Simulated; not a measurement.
System: ScAs$_{7}$, space group Im-3m, 8 atoms in the cell.

Space group Im-3m (No. 229). a = 6.736 Å, b = 6.736 Å, c = 6.736 Å, α = 90.00°, β = 90.00°, γ = 90.00°
```csv
atom,site,symmetry,x,y,z
Sc,2a,m-3m,0.0000,0.0000,0.0000
As,6b,4/mm.m,0.5000,0.0000,0.0000
As,8c,.-3m,0.2500,0.2500,0.7500
```

Method: DFT PBE, scalar-relativistic, plane waves, PAW, no spin polarisation, 8×8×8 k mesh, 420 eV cutoff, Gaussian smearing of 0.1 eV.

What Bader charges does it give?

The Bader charges are Sc +1.53 e and As from −0.32 to −0.09 e. Electrons move from Sc to As, 1.5 e a cell. The charges of the As atoms differ by up to 0.23 e, so they sit on unlike sites.

The structure is an invented one, so it need not be a known or stable phase.

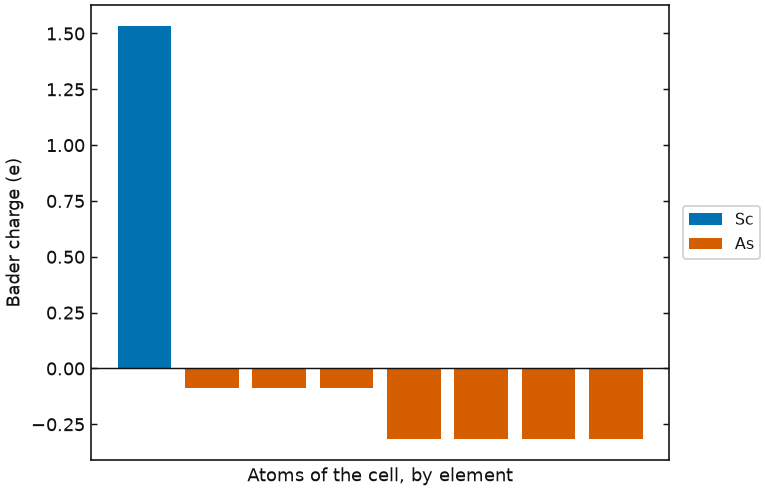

Bader charges of the atoms (positive: electrons lost).

The PBE single point behind this (8 atoms in its input) took 1.8 min of wall time on one thread of Arm Neoverse V1, with a peak memory of 0.8 GiB. The host was shared, so the time is rough. The program was a development build.
